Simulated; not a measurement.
# Heat capacity of MgAu from its phonons

MgAu in the cubic space group Pm3̄m, with a = 3.257 Å. The phonons behind the curve were computed with PBEsol by linear response on a 4 × 4 × 4 mesh of wavevectors (a plane-wave cutoff of 420 eV and 16 × 16 × 16 k-points), at the computed lattice constants.

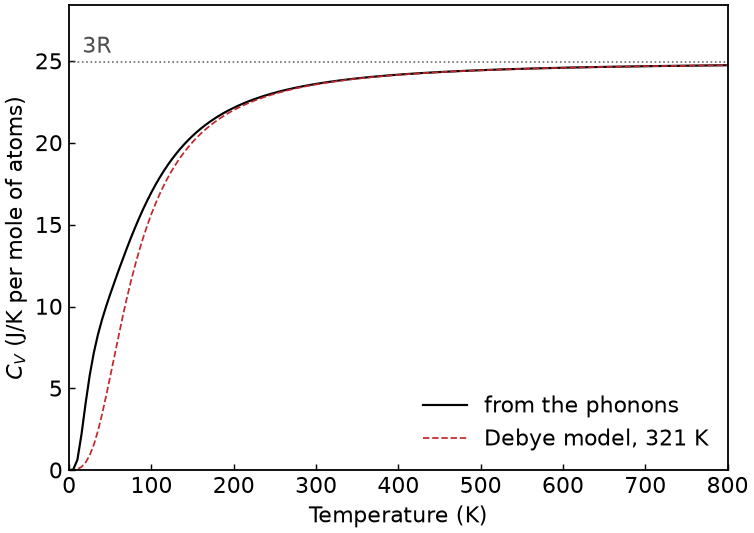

At 300 K the heat capacity is 23.6 J/K per mole of atoms, 95 % of the classical 3R = 24.9. It passes half of the classical value at 62 K. The highest phonon frequency is 281 cm⁻¹, which corresponds to 404 K: far below that temperature the stiffest modes are hardly excited. The dashed line is a Debye model with 321 K, taken from the second moment of the spectrum. It departs most near 35 K, where it is 5.9 J/K lower than the sum over the computed modes. All of this is harmonic, at constant volume.

Measured cost: 9.3 min on 4 threads of Arm Neoverse V1, shared host (DFPT phonons, PBEsol, MgAu, 2 atoms, k-mesh 16×16×16, cutoff 420 eV, q-mesh 4×4×4).
